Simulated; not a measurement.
# O_i (4-fold void) in SnO2 (P4_2/mnm), charge +1

Aim: the structure, spin and electronic states of O_i (4-fold void) in SnO2 (P4_2/mnm) with charge +1. The model is a cell of 72 host atoms with 1 O put in.

Main program and level: unnamed code; plane-wave PAW DFT, r2SCAN; relaxation and single points of a defect supercell at fixed charge in a uniform background.

## 1. The structure

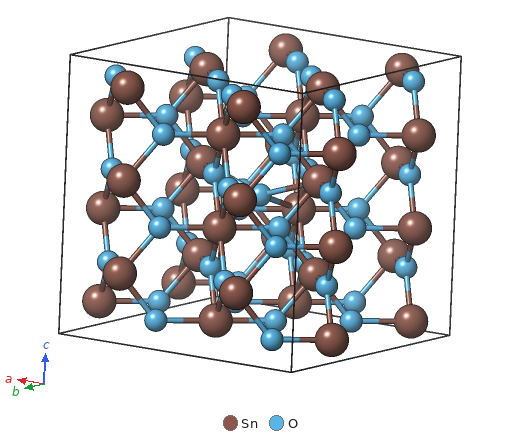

The starting structure, seen from a free direction (tin brown, oxygen blue). Some periodic images of atoms are drawn too.

The cell holds 73 atoms: 24 Sn and 49 O. Its edges and angles: a = 9.516 Å, b = 9.516 Å, c = 9.602 Å, α = 90.0°, β = 90.0°, γ = 90.0°. It derives from SnO2 (space group P4_2/mnm). Nearest the centre at fractional (0.000, 0.250, 0.750): O73 at 0.00 Å, O17 at 1.90 Å, O15 at 1.90 Å, O54 at 1.90 Å, O52 at 1.90 Å, Sn32 at 2.51 Å, Sn14 at 2.51 Å, Sn49 at 2.51 Å. The cell carries charge +1.

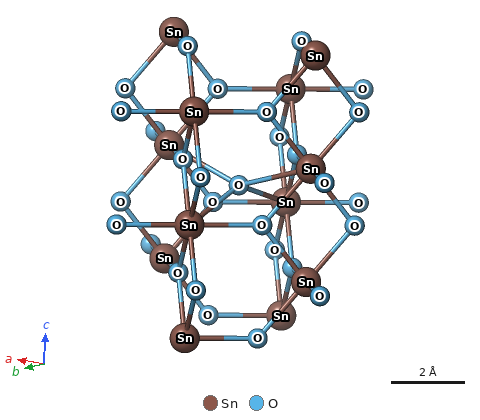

The atoms within 5 Å of the centre.

Screening for the image-charge correction: ε∞ = (4.60, 4.60, 4.91), ε0 = (13.48, 13.48, 10.42), from a response run on this crystal (DFPT, PBEsol) at that run's own cell.

The cell's shortest repeat is 9.5 Å.

The run is spin-polarised, with the moment locked to 1 μB.

## 2. Relaxing the atoms, r2SCAN

Random displacements of about 0.05 Å break the site symmetry at the start, so that the relaxation can reach a distorted minimum if there is one. Forces are taken at one point at (¼, ¼, ¼). The cell holds 1 electron fewer than the neutral one, with a uniform background that keeps it neutral on the whole. The electron count is odd, so at least one spin is unpaired; this run locks the moment at 1 μB.

Input file qp1_M1.relax/input.yaml:

```yaml
crystal:
  lattice:
    - [9.51550307, 0.0, 0.0]
    - [0.0, 9.51550307, 0.0]
    - [0.0, 0.0, 9.60204439]
  atoms:
    - { symbol: Sn, position: [0.25, 0.25, 0.16666667] }
    - { symbol: Sn, position: [0.0, 0.0, 0.0] }
    - { symbol: O, position: [0.09702862, 0.40297138, 0.16666667] }
    - { symbol: O, position: [0.40297138, 0.09702862, 0.16666667] }
    - { symbol: O, position: [0.15297138, 0.15297138, 0.0] }
    - { symbol: O, position: [0.34702862, 0.34702862, 0.0] }
    - { symbol: Sn, position: [0.25, 0.25, 0.5] }
    - { symbol: Sn, position: [0.0, 0.0, 0.33333333] }
    - { symbol: O, position: [0.09702862, 0.40297138, 0.5] }
    - { symbol: O, position: [0.40297138, 0.09702862, 0.5] }
    - { symbol: O, position: [0.15297138, 0.15297138, 0.33333333] }
    - { symbol: O, position: [0.34702862, 0.34702862, 0.33333333] }
    - { symbol: Sn, position: [0.25, 0.25, 0.83333333] }
    - { symbol: Sn, position: [0.0, 0.0, 0.66666667] }
    - { symbol: O, position: [0.09702862, 0.40297138, 0.83333333] }
    - { symbol: O, position: [0.40297138, 0.09702862, 0.83333333] }
    - { symbol: O, position: [0.15297138, 0.15297138, 0.66666667] }
    - { symbol: O, position: [0.34702862, 0.34702862, 0.66666667] }
    - { symbol: Sn, position: [0.25, 0.75, 0.16666667] }
    - { symbol: Sn, position: [0.0, 0.5, 0.0] }
    - { symbol: O, position: [0.09702862, 0.90297138, 0.16666667] }
    - { symbol: O, position: [0.40297138, 0.59702862, 0.16666667] }
    - { symbol: O, position: [0.15297138, 0.65297138, 0.0] }
    - { symbol: O, position: [0.34702862, 0.84702862, 0.0] }
    - { symbol: Sn, position: [0.25, 0.75, 0.5] }
    - { symbol: Sn, position: [0.0, 0.5, 0.33333333] }
    - { symbol: O, position: [0.09702862, 0.90297138, 0.5] }
    - { symbol: O, position: [0.40297138, 0.59702862, 0.5] }
    - { symbol: O, position: [0.15297138, 0.65297138, 0.33333333] }
    - { symbol: O, position: [0.34702862, 0.84702862, 0.33333333] }
    - { symbol: Sn, position: [0.25, 0.75, 0.83333333] }
    - { symbol: Sn, position: [0.0, 0.5, 0.66666667] }
    - { symbol: O, position: [0.09702862, 0.90297138, 0.83333333] }
    - { symbol: O, position: [0.40297138, 0.59702862, 0.83333333] }
    - { symbol: O, position: [0.15297138, 0.65297138, 0.66666667] }
    - { symbol: O, position: [0.34702862, 0.84702862, 0.66666667] }
    - { symbol: Sn, position: [0.75, 0.25, 0.16666667] }
    - { symbol: Sn, position: [0.5, 0.0, 0.0] }
    - { symbol: O, position: [0.59702862, 0.40297138, 0.16666667] }
    - { symbol: O, position: [0.90297138, 0.09702862, 0.16666667] }
    - { symbol: O, position: [0.65297138, 0.15297138, 0.0] }
    - { symbol: O, position: [0.84702862, 0.34702862, 0.0] }
    - { symbol: Sn, position: [0.75, 0.25, 0.5] }
    - { symbol: Sn, position: [0.5, 0.0, 0.33333333] }
    - { symbol: O, position: [0.59702862, 0.40297138, 0.5] }
    - { symbol: O, position: [0.90297138, 0.09702862, 0.5] }
    - { symbol: O, position: [0.65297138, 0.15297138, 0.33333333] }
    - { symbol: O, position: [0.84702862, 0.34702862, 0.33333333] }
    - { symbol: Sn, position: [0.75, 0.25, 0.83333333] }
    - { symbol: Sn, position: [0.5, 0.0, 0.66666667] }
    - { symbol: O, position: [0.59702862, 0.40297138, 0.83333333] }
    - { symbol: O, position: [0.90297138, 0.09702862, 0.83333333] }
    - { symbol: O, position: [0.65297138, 0.15297138, 0.66666667] }
    - { symbol: O, position: [0.84702862, 0.34702862, 0.66666667] }
    - { symbol: Sn, position: [0.75, 0.75, 0.16666667] }
    - { symbol: Sn, position: [0.5, 0.5, 0.0] }
    - { symbol: O, position: [0.59702862, 0.90297138, 0.16666667] }
    - { symbol: O, position: [0.90297138, 0.59702862, 0.16666667] }
    - { symbol: O, position: [0.65297138, 0.65297138, 0.0] }
    - { symbol: O, position: [0.84702862, 0.84702862, 0.0] }
    - { symbol: Sn, position: [0.75, 0.75, 0.5] }
    - { symbol: Sn, position: [0.5, 0.5, 0.33333333] }
    - { symbol: O, position: [0.59702862, 0.90297138, 0.5] }
    - { symbol: O, position: [0.90297138, 0.59702862, 0.5] }
    - { symbol: O, position: [0.65297138, 0.65297138, 0.33333333] }
    - { symbol: O, position: [0.84702862, 0.84702862, 0.33333333] }
    - { symbol: Sn, position: [0.75, 0.75, 0.83333333] }
    - { symbol: Sn, position: [0.5, 0.5, 0.66666667] }
    - { symbol: O, position: [0.59702862, 0.90297138, 0.83333333] }
    - { symbol: O, position: [0.90297138, 0.59702862, 0.83333333] }
    - { symbol: O, position: [0.65297138, 0.65297138, 0.66666667] }
    - { symbol: O, position: [0.84702862, 0.84702862, 0.66666667] }
    - { symbol: O, position: [0.0, 0.25, 0.75] }
  host:
    repeats: [2, 2, 3]
    atoms:
      - { symbol: Sn, position: [0.5, 0.5, 0.5] }
      - { symbol: Sn, position: [0.0, 0.0, 0.0] }
      - { symbol: O, position: [0.19405723, 0.80594277, 0.5] }
      - { symbol: O, position: [0.80594277, 0.19405723, 0.5] }
      - { symbol: O, position: [0.30594277, 0.30594277, 0.0] }
      - { symbol: O, position: [0.69405723, 0.69405723, 0.0] }
total_charge: 1
basis:
  ecutwfc: 500
  xc_grid: 2
hamiltonian:
  xc: r2scan
  pseudopotentials: { kind: paw, paw: { folder: soft_1 } }
kpoints:
  mp_grid: { grid: [1, 1, 1], shift: [0.25, 0.25, 0.25] }
magnetization:
  spin_polarized: true
  initial_magnetization: 1
  spin_locking: { lock_magnetization: hard }
scf:
  occupations: { method: fixed }
  max_iter: 80
output:
  forces: true
  charged_corrections:
    epsilon: [4.6, 4.6, 4.91]
    static_epsilon: [13.48, 13.48, 10.42]
    defect_position: [0.0, 0.25, 0.75]
relax:
  f_tol: 0.02
  max_steps: 80
  random_displacement: { amplitude: 0.05, seed: 4458 }
checkpoint:
  write: "../qp1_M1.relax.run"
  compress: false
  write_wavefunctions: true
  write_every: 100000
```

Command:

```
dft run input.yaml --threads 4 --pin off --max-ram 15073MiB --backend cpu --events-out ev --progress --plain --runs-dir out
```

Numbers of over 12 decimals in the logs are rounded to 6 here.

Output:

```text
[... repeated set-up lines and file paths are left out, and long positions are rounded to six places ...]
Warning: This run holds its total moment fixed (magnetization.spin_locking.lock_magnetization: hard) and mixes its density by anderson or broyden (scf.mixing.algorithm, typed or taken by auto). [...]
Engine: dft, aarch64-unknown-linux-gnu
Pseudopotentials: kind: paw
Pseudopotential: Sn, paw, valence charge 14, recommended cutoff 500 eV (meta_gga), soft_1/Sn.paw
Pseudopotential: O, paw, valence charge 6, recommended cutoff 500 eV (meta_gga), soft_1/O.paw
Functional definition: r2SCAN
  parameter k0 = 0.174
  parameter k1 = 0.065
  parameter a1 = 4.9479
  exchange = r2scan_x(k0 = k0, k1 = k1, a1 = a1)
  correlation = r2scan_c
Crystal: 73 atoms, lattice volume = 869.415 Å³
Basis set: ecut = 500 eV, 22119 PW (Γ), exchange–correlation on 144×144×144 points (8 copies of the dense FFT grid, shifted against one another)
Bands: 388, of which v1, the nominal top of the filled ones, is band 315 counted from 1 (314 counted from 0)
Symmetry: 1 space group operations
k-points: 1
Non-local potential: Sn, projectors of the file, l = 0: 2, l = 1: 2, l = 2: 2, l = 3: 1
Non-local potential: O, projectors of the file, l = 0: 2, l = 1: 2, l = 2: 1
PAW form: soft (Blöchl's): semilocal exchange-correlation on the pseudo side does not see the compensation charge
PAW frozen core: Sn, regenerated for the run's functional (the file was generated under x = pbe(κ = 0.804, μ = 0.219515), c = pbe(β = 0.066725))
PAW frozen core: O, regenerated for the run's functional (the file was generated under x = pbe(κ = 0.804, μ = 0.219515), c = pbe(β = 0.066725))
PAW one-centre angular grid: Sn, 590 points (default); XC on 160 Gauss nodes
PAW one-centre angular grid: O, 302 points (default); XC on 160 Gauss nodes
Initial density: superposition of atomic densities (chi_scale 0.1, normalization cell, long waves kept (reshape's long-wave potential 0.27 eV rms))
Starting moments: Σ|m| = 1 μB on 73 of 73 sites
Initial wavefunctions: pseudopotential atomic-orbital guess
Functional: x = r2scan, c = r2scan; τ floored in thin density (d = 2e-4 eV/Å³)
SCF iter   1: F=—  HF=-172807.725192 eV  |F-HF|=—  |Δ(HF+E_count)|=         —  Δρ=5.51e-2 (↑4.79e-2 ↓5.51e-2)  dr2=1.11e2  dr2_τ=1.97e0  dr2_m=7.18e-1  M=1.000 μB ∫|m|=1.078 μB  β_m=1.20  ethr=3.10e-3  ⟨swp⟩=4.0  Hψ=2478  notcnv=0  defer=140
preconditioner: auto → Resta (q_TF=auto, 2.585 Å⁻¹)  ε∞=3.2  [insulator: Δε(μ)=0.551 eV  Ē_g=21.085 eV  n_scr=250 (ndim 8)  ℏωp=31.6 eV  f_vac=0.000  ε∞_Penn≈3.2]
spin=Collinear: Resta preconditioning applied to the charge; magnetization (m = ρ↑ − ρ↓) channel mixes plain (no charge-response kernel on spin).
SCF iter   2: F=—  HF=-172797.830060 eV  |F-HF|=—  |Δ(HF+E_count)|=    9.90e0  Δρ=3.42e-2 (↑3.12e-2 ↓3.42e-2)  dr2=2.49e1  dr2_τ=6.29e-1  dr2_m=6.27e-1  M=1.000 μB ∫|m|=1.144 μB  β_m=1.20  ethr=3.10e-3  ⟨swp⟩=4.0  Hψ=1483  notcnv=0  defer=141  κ⁻¹=1.0e0(r=1)
SCF iter   3: F=—  HF=-172797.635428 eV  |F-HF|=—  |Δ(HF+E_count)|=   1.95e-1  Δρ=2.19e-2 (↑2.19e-2 ↓2.16e-2)  dr2=1.03e1  dr2_τ=9.30e-2  dr2_m=4.99e-2  M=1.000 μB ∫|m|=1.244 μB  β_m=1.20  ethr=3.10e-3  ⟨swp⟩=3.0  Hψ=1308  notcnv=0  defer=143  κ⁻¹=4.6e-2(r=2)
SCF iter   4: F=—  HF=-172797.925382 eV  |F-HF|=—  |Δ(HF+E_count)|=   2.90e-1  Δρ=1.11e-2 (↑1.11e-2 ↓1.07e-2)  dr2=2.21e0  dr2_τ=3.66e-2  dr2_m=4.00e-2  M=1.000 μB ∫|m|=1.458 μB  β_m=1.20  ethr=1.64e-3  ⟨swp⟩=3.0  Hψ=1308  notcnv=0  defer=143  κ⁻¹=9.5e-3(r=3)
SCF iter   5: F=—  HF=-172798.261691 eV  |F-HF|=—  |Δ(HF+E_count)|=   3.36e-1  Δρ=5.52e-3 (↑5.15e-3 ↓5.52e-3)  dr2=4.19e-1  dr2_τ=1.11e-2  dr2_m=1.63e-2  M=1.000 μB ∫|m|=1.688 μB  β_m=1.20  ethr=3.51e-4  ⟨swp⟩=2.5  Hψ=1274  notcnv=0  defer=143  κ⁻¹=2.6e-3(r=4)
SCF iter   6: F=—  HF=-172798.378975 eV  |F-HF|=—  |Δ(HF+E_count)|=   1.17e-1  Δρ=2.94e-3 (↑2.93e-3 ↓2.94e-3)  dr2=1.18e-1  dr2_τ=2.96e-3  dr2_m=1.75e-3  M=1.000 μB ∫|m|=1.856 μB  β_m=1.20  ethr=6.66e-5  ⟨swp⟩=3.0  Hψ=1476  notcnv=0  defer=143  κ⁻¹=4.7e-4(r=5)
SCF iter   7: F=—  HF=-172798.451157 eV  |F-HF|=—  |Δ(HF+E_count)|=   7.22e-2  Δρ=1.69e-3 (↑1.69e-3 ↓1.49e-3)  dr2=3.01e-2  dr2_τ=7.88e-4  dr2_m=1.05e-3  M=1.000 μB ∫|m|=1.934 μB  β_m=1.20  ethr=1.87e-5  ⟨swp⟩=3.0  Hψ=1276  notcnv=0  defer=143  κ⁻¹=9.5e-5(r=6)
SCF iter   8: F=—  HF=-172798.479115 eV  |F-HF|=—  |Δ(HF+E_count)|=   2.80e-2  Δρ=8.88e-4 (↑8.88e-4 ↓8.23e-4)  dr2=8.29e-3  dr2_τ=1.63e-4  dr2_m=7.74e-4  M=1.000 μB ∫|m|=1.974 μB  β_m=1.20  ethr=4.79e-6  ⟨swp⟩=3.0  Hψ=1276  notcnv=0  defer=143  κ⁻¹=3.6e-5(r=7)
SCF iter   9: F=—  HF=-172798.491444 eV  |F-HF|=—  |Δ(HF+E_count)|=   1.23e-2  Δρ=5.33e-4 (↑5.33e-4 ↓4.55e-4)  dr2=2.47e-3  dr2_τ=5.45e-5  dr2_m=7.57e-4  M=1.000 μB ∫|m|=2.026 μB  β_m=1.20  ethr=1.32e-6  ⟨swp⟩=3.0  Hψ=1277  notcnv=0  defer=143  κ⁻¹=7.3e-6(r=8)
SCF iter  10: F=—  HF=-172798.496332 eV  |F-HF|=—  |Δ(HF+E_count)|=   4.89e-3  Δρ=4.85e-4 (↑4.85e-4 ↓3.64e-4)  dr2=1.75e-3  dr2_τ=3.99e-5  dr2_m=6.83e-4  M=1.000 μB ∫|m|=2.057 μB  β_m=1.20  ethr=3.93e-7  ⟨swp⟩=2.5  Hψ=1342  notcnv=0  defer=143  κ⁻¹=1.4e-5(r=8)
[...]
relax step  15: F+E_penalty+E_count = -172803.32700916 eV  Δ(F+E_penalty+E_count) = -5.749e-4 eV  max|allowed force component| = 1.335e-2 eV/Å  Δτ_max = 0.0151 Å  (9 SCF iters, accepted)
NSCF: frozen V_eff on 1 k-points
the band table was solved once a step of the walk had ended and its energy, with any forces and stress, was formed, with the checks that follow a solve (3293 applications of the Hamiltonian). They found nothing against the state; [...]
iter 1 solved again at ethr=7.60e-12 eV; its pass at ethr=3.10e-3 eV (dr2=4.78e-8 eV) is discarded
SCF iter   1: F=—  HF=-172803.327009 eV  |F-HF|=—  |Δ(HF+E_count)|=         —  Δρ=1.73e-6 (↑1.69e-6 ↓1.73e-6)  dr2=4.78e-8  dr2_τ=7.46e-10  dr2_m=1.33e-10  M=1.000 μB ∫|m|=1.146 μB  β_m=1.20  ethr=7.60e-12  ⟨swp⟩=1.0  Hψ=2160  notcnv=0
SCF iter   2: F=-172803.327009 eV  HF=-172803.327009 eV  |F-HF|=1.20e-8  |Δ(HF+E_count)|=   1.36e-8  Δρ=1.28e-6 (↑1.26e-6 ↓1.28e-6)  dr2=2.81e-8  dr2_τ=3.82e-10  dr2_m=2.08e-11  M=1.000 μB ∫|m|=1.146 μB  ethr=7.60e-12  ⟨swp⟩=2.0  Hψ=1413  notcnv=0
SCF 16 converged in 2 iterations: F = -172803.327009 eV  dr2 = 2.81e-8
NSCF: frozen V_eff on 1 k-points
the band table was solved once a step of the walk had ended and its energy, with any forces and stress, was formed, with the checks that follow a solve (2447 applications of the Hamiltonian). They found nothing against the state; [...]
SCF converged after 2 iterations
Stability not checked: this state was not tested for a lower state beside it, because the mixer in use, unlike msr1, does not test its closes by its own steps (another_mixer; see scf.mixing.algorithm and scf.lower_state_search)
Magnetization: 1.0000 μB (315.0000 up, 314.0000 down)
Absolute magnetization: 1.1474 μB (∫|ρ↑−ρ↓|, with the PAW one-centre terms)
Spin contamination: 0.0046 ħ² per cell (⟨S²⟩ above its minimum at these occupations)
Per-site moments (μB) at R_I (Å): [(-0.000315235, 0.848465), (-0.000259786, 0.846973), (0.0014242, 0.850088), [... 70 left out ...]
Free energy (F): -172803.327009 eV
Harris-Foulkes:  -172803.327009 eV  (|F-HF|=1.20e-8)
Internal energy: -172803.327009 eV  (E = F + TS)
E sigma→0 (E₀):  -172803.327009 eV
Fermi energy:    8.924127 (↑ 8.865942, ↓ 8.924127) eV
--- Per-component energies (eV) ---
  E_band       = -1889.590554
  E_kinetic    = 12415.832439
  E_local      = -38283.519783  (includes V_loc(G=0)·N_el)
  E_nonlocal   = 6026.078252
  E_hartree    = 17452.233460
  E_xc         = -6216.201665
  E_vxc        = -6999.077021  (∫ρ·V_xc dr)
  E_paw        = -113685.248856  (= ΣΔE_a)
  E_vpaw       = -10392.247583  (= ΣTr[D̂ρ^β])
  E_aug_tail   = 0.015286  (compensation charges beyond the density's cutoff)
  E_vtau       = 438.861046  (kinetic-family band-sum trace: ∫τ·v_τ [+ j·A + Jᵃ·Aᵃ] dr)
  E_ewald      = -50528.598736
  E_core_change = 16.082594  (= ΣΔE_core)
  E_smearing   = -0.000000  (= −TS)
  E_closure    = 0.000000  (closes the sum)
  E_deformation_potential = 17.771851  (in the stress; not in F)
  Σ components = -172803.327009   (vs F -172803.327009, Δ=0.00e0)
--- Forces (eV/Å), atoms counted from 1 ---
  atom   1  Sn    -0.00103345    -0.00031285    -0.00196566
  atom   2  Sn     0.00484000     0.00234369     0.00074140
  [... 10 atoms left out ...]
  atom  13  Sn     0.00550354    -0.00260613     0.01040306
  atom  14  Sn    -0.00380269    -0.00290413    -0.00071178
  atom  15  O     -0.00570901    -0.00875671     0.00048845
  [... 1 atom left out ...]
  atom  17  O     -0.00082786     0.00075719     0.00066076
  [... 14 atoms left out ...]
  atom  32  Sn     0.00616220    -0.00727094     0.00729861
  [... 9 atoms left out ...]
  atom  42  O      0.00148901     0.00103172     0.00047904
  [... 6 atoms left out ...]
  atom  49  Sn     0.00229762    -0.00095452     0.00070981
  [... 2 atoms left out ...]
  atom  52  O     -0.00134008     0.00028335    -0.00158722
  [... 1 atom left out ...]
  atom  54  O     -0.00276300    -0.00144554     0.00338062
  [... 18 atoms left out ...]
  atom  73  O     -0.00066329     0.01253438     0.00588090
  max |Σ_I F_I| component: 4.75e-4 eV/Å
--- Charged-cell corrections in eV (Makov–Payne, q = +1.000 e, ε = [13.480, 13.480, 10.420]) ---
  F (periodic)     = -172803.327009  (uncorrected; the corrections below are reported, never added to it)
  E_corr1          = +0.171879  (monopole, q²α_M/2ε̄L, of the cell on which ε is isotropic)
  F Makov-Payne    = -172803.155130  (F + E_corr1; no measured alignment; for a localised charge, not one spread in a band: unchecked)
  no potential alignment in this run, which stands beside a crystal: run the host's input off dft write-host-input, and read the two finished runs by dft place-levels (neither reads a slab, a wire or a sheet, whose cell leaves a vacuum)
--- Band table (eV) ---
  k-point 0 ↑: bands = ["-16.0307", "-12.7542", "-12.7369", "-12.6407", [... 380 left out ...] "20.9768", "20.9991", "21.0663", "21.1127"]
  k-point 0 ↓: bands = ["-15.4985", "-12.7503", "-12.7324", "-12.6308", [... 380 left out ...] "20.9812", "21.0047", "21.0717", "21.1159"]
--- Relaxed structure (15 steps of the walk, 14 accepted, 0 SCFs on fresh bases) ---
  F+E_penalty+E_count = -172803.32700916 eV   max|allowed force component| = 1.335e-2 eV/Å
  atoms:
    - { symbol: Sn, position: [0.248141, 0.249574, 0.165241] }
    - { symbol: Sn, position: [-0.001720, -0.004524, -0.000427] }
    [... 10 atoms left out ...]
    - { symbol: Sn, position: [0.267291, 0.228425, 0.832531] }
    - { symbol: Sn, position: [-0.001951, -0.004721, 0.664816] }
    - { symbol: O, position: [0.110723, 0.437288, 0.831409] }
    [... 1 atom left out ...]
    - { symbol: O, position: [0.161915, 0.138968, 0.662557] }
    [... 14 atoms left out ...]
    - { symbol: Sn, position: [-0.013416, 0.516307, 0.656954] }
    [... 9 atoms left out ...]
    - { symbol: O, position: [0.846392, 0.352370, -0.001696] }
    [... 6 atoms left out ...]
    - { symbol: Sn, position: [0.750726, 0.249732, 0.832013] }
    [... 2 atoms left out ...]
    - { symbol: O, position: [0.899274, 0.090998, 0.832156] }
    [... 1 atom left out ...]
    - { symbol: O, position: [0.845569, 0.352810, 0.665485] }
    [... 18 atoms left out ...]
    - { symbol: O, position: [0.059607, 0.300937, 0.830525] }
```

Run time: 18 min. Hardware: 4 threads of Arm Neoverse V2, shared host; peak memory 4.9 GiB; 73 min of CPU time.

(Continued in part 2 of 2.)

[Logs are printed without paths, hosts, clocks, repeated set-up lines and the standing remarks that a program may print on its own settings, such as how far it seeks lower states.]

[Hosts, paths, dates, database ids (printed as entryN), source tags and the programs' standing remarks are cut or masked in the printed files.]

[A defect's name tells the site on which it was built; relaxed atoms can leave that site.]

[For some hosts the program warned that the k-mesh of the response run may be too coarse for force constants and the static dielectric constant; such warnings are not shown here.]
